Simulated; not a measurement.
## Ti3Al: 7 runs along one coordinate

System: Ti3Al (P6₃/mmc, 8 atoms in the cell).
Method: DFT LDA, scalar-relativistic, plane waves, PAW, PAW set soft_1, no spin polarisation.

The 7 runs differ only in the geometry, by a strain of the cell at fixed fractional positions. Against run 4, the strain is εzz = η. The structure derives from an entry of the Crystallography Open Database.

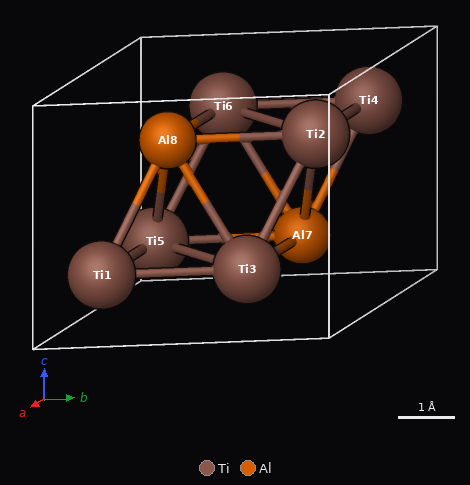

Figure 1. The structure of run 4 (ball-and-stick view of the cell of the calculation, seen slightly off an axis; atoms are numbered from 1 in the order of the input). An atom can appear more than once, as a periodic image.

### Input of run 4
```yaml
crystal:
  lattice:
    - [5.4471, 0.0, 0.0]
    - [-2.72355, 4.717326977, 0.0]
    - [0.0, 0.0, 4.5665085112]
  atoms:
    - { symbol: Ti, position: [0.8302530221, 0.1697469779, 0.25] }
    - { symbol: Ti, position: [0.6605060441, 0.8302530221, 0.75] }
    - { symbol: Ti, position: [0.8302530221, 0.6605060441, 0.25] }
    - { symbol: Ti, position: [0.1697469779, 0.8302530221, 0.75] }
    - { symbol: Ti, position: [0.3394939559, 0.1697469779, 0.25] }
    - { symbol: Ti, position: [0.1697469779, 0.3394939559, 0.75] }
    - { symbol: Al, position: [0.3333333333, 0.6666666667, 0.25] }
    - { symbol: Al, position: [0.6666666667, 0.3333333333, 0.75] }
basis:
  ecutwfc: 520.0
kpoints:
  mp_grid: { grid: [9, 9, 10] }
hamiltonian:
  xc: lda
  pseudopotentials: { kind: paw, paw: { folder: soft_1 } }
scf:
  occupations: { method: gaussian, width: 0.15 }
output:
  forces: true
  stress: true
  eigenvalues: true
```

Command:
```bash
dft run input.yaml --threads 4 --pin off --max-ram 8192MiB --backend cpu --events-out ev --progress --plain --runs-dir out
```

Run 2 differs from it as follows:
```diff
-    - [0.0, 0.0, 4.5665085112]
+    - [0.0, 0.0, 4.2012]
```

### Results, with one run withheld

```csv
run,strain parameter η (%),"free energy per atom, from the lowest run given (meV)",pressure (GPa)
1,−12.0006,280.33,35.59
2,−7.9997,?,?
3,−4.0011,41.36,15.93
4,0.0000,0.00,8.70
5,4.0007,3.06,2.99
6,7.9994,41.23,−1.39
7,12.0002,105.70,−4.67
```

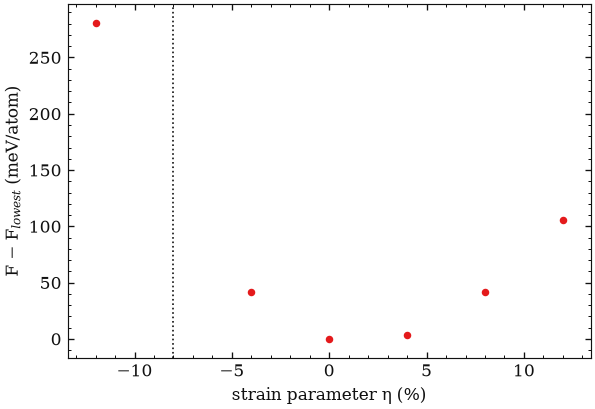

Figure 2. Free energy per atom of the runs given; the dotted line marks run 2.

Fit the runs given and predict run 2.

A cubic polynomial in the coordinate, fitted to the 6 runs given, misses them by at most 0.61 meV per atom. With x = η − 1.3331, it reads F = −2.9226 − 0.93742 x + 1.2571 x² − 0.019966 x³ (meV per atom). At run 2 it gives 131.55 meV per atom, and the run itself gives 132.56. The fit has its minimum at η = 1.7093 %. The miss comes from the order of the polynomial or from scatter in that run; these data can't tell which.

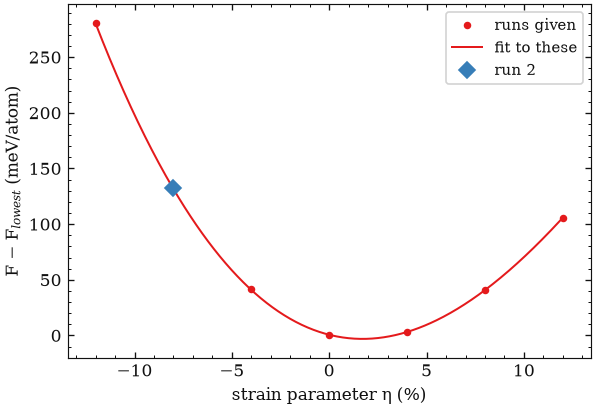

Figure 3. The fit and the withheld run.

### Output, shortened to warnings, some set-up lines, iterations and results (run 2)
```
Warning: [file] the record states the generating functional pbe (its physics header spells it `PBE`), which answers neither for hamiltonian.xc's functional nor for the lda family's — results may be inconsistent (PPs are generated against a specific XC)
Warning: [file] the record states the generating functional pbe (its physics header spells it `PBE`), which answers neither for hamiltonian.xc's functional nor for the lda family's — results may be inconsistent (PPs are generated against a specific XC)
Basis set: ecut = 520 eV, 2889 PW (Γ)
Symmetry: 24 space group operations
k-points: 72 of 810
Initial density: superposition of atomic densities (chi_scale 0.1, normalization cell, long waves kept (reshape's long-wave potential 0.00 eV rms))
[...]
SCF iter   1: F=—  HF=-15729.890126 eV  |F-HF|=—  |Δ(HF+E_count)|=         —  Δρ=5.36e-2  dr2=2.86e0  ethr=3.10e-3  ⟨swp⟩=6.3  Hψ=11735  notcnv=0
SCF iter   2: F=—  HF=-15728.970532 eV  |F-HF|=—  |Δ(HF+E_count)|=   9.20e-1  Δρ=2.49e-2  dr2=6.42e-1  ethr=3.10e-3  ⟨swp⟩=2.0  Hψ=5262  notcnv=0  defer=107
SCF iter   3: F=—  HF=-15728.725779 eV  |F-HF|=—  |Δ(HF+E_count)|=   2.45e-1  Δρ=6.39e-3  dr2=5.74e-2  ethr=8.23e-4  ⟨swp⟩=2.0  Hψ=4603  notcnv=0  defer=107
SCF iter   4: F=—  HF=-15728.705026 eV  |F-HF|=—  |Δ(HF+E_count)|=   2.08e-2  Δρ=1.19e-3  dr2=2.80e-3  ethr=7.36e-5  ⟨swp⟩=2.0  Hψ=4331  notcnv=0  defer=107
SCF iter   5: F=—  HF=-15728.704024 eV  |F-HF|=—  |Δ(HF+E_count)|=   1.00e-3  Δρ=2.75e-4  dr2=5.02e-5  ethr=3.58e-6  ⟨swp⟩=2.0  Hψ=4357  notcnv=0  defer=107
SCF iter   6: F=—  HF=-15728.704011 eV  |F-HF|=—  |Δ(HF+E_count)|=   1.25e-5  Δρ=4.45e-5  dr2=1.55e-6  ethr=6.44e-8  ⟨swp⟩=3.0  Hψ=6841  notcnv=0  defer=107
SCF iter   7: F=—  HF=-15728.704011 eV  |F-HF|=—  |Δ(HF+E_count)|=   5.47e-7  Δρ=1.16e-5  dr2=1.16e-7  ethr=1.28e-10  ⟨swp⟩=10.4  Hψ=13715  notcnv=0
SCF iter   8: F=-15728.704011 eV  HF=-15728.704011 eV  |F-HF|=1.90e-9  |Δ(HF+E_count)|=   4.41e-8  Δρ=1.89e-6  dr2=2.49e-9  ethr=1.28e-10  ⟨swp⟩=4.2  Hψ=10033  notcnv=0
SCF 1 converged in 8 iterations: F = -15728.704011 eV  dr2 = 2.49e-9
SCF converged after 8 iterations
Free energy (F): -15728.704011 eV
Harris-Foulkes:  -15728.704011 eV  (|F-HF|=1.90e-9)
Internal energy: -15728.659506 eV  (E = F + TS)
E sigma→0 (E₀):  -15728.681758 eV
Entropy (-TS):   -0.044505 eV (-5.563 meV/atom)
Fermi energy:    15.122172 eV
--- Per-component energies (eV) ---
  E_band       = -712.239408
  E_kinetic    = 1778.092613
  E_local      = -5337.796695  (includes V_loc(G=0)·N_el)
  E_nonlocal   = 422.863992
  E_hartree    = 2223.680630
  E_xc         = -781.545761
  E_vxc        = -949.822549  (∫ρ·V_xc dr)
  E_paw        = -6864.126089  (= ΣΔE_a)
  E_vpaw       = -1072.939899  (= ΣTr[D̂ρ^β])
  E_aug_tail   = -0.000162  (compensation charges beyond the density's cutoff)
  E_ewald      = -7171.895172
  E_core_change = 2.067137  (= ΣΔE_core)
  E_smearing   = -0.044505  (= −TS)
  E_closure    = -0.000000  (closes the sum)
  Σ components = -15728.704011   (vs F -15728.704011, Δ=0.00e0)
--- Forces (eV/Å), atoms counted from 1 ---
  atom   1  Ti     0.01193527    -0.00689083     0.00000000
  atom   2  Ti     0.01193527     0.00689083     0.00000000
  atom   3  Ti     0.00000000     0.01378167     0.00000000
  atom   4  Ti    -0.01193527     0.00689083     0.00000000
  atom   5  Ti    -0.01193527    -0.00689083     0.00000000
  atom   6  Ti     0.00000000    -0.01378167     0.00000000
  atom   7  Al    -0.00000000    -0.00000000     0.00000000
  atom   8  Al    -0.00000000     0.00000000     0.00000000
  max |Σ_I F_I| component: 1.39e-17 eV/Å
--- Stress (GPa, compression-positive) ---
       21.001063      -0.000000       0.000000
        0.000000      21.001063       0.000000
        0.000000       0.000000      32.203368
  P = ⅓ Tr σ = 24.7352 GPa (247.352 kbar)
```

Warnings of the run: the PAW datasets were made with another functional.

Cost: 7 timed runs behind this (LDA single point; inputs of 8 atoms) took 8.9 to 10 s of wall time each (median 9.9 s), on 4 threads of Arm Neoverse V2. The hosts were shared, so the times are rough. The program was a development build.
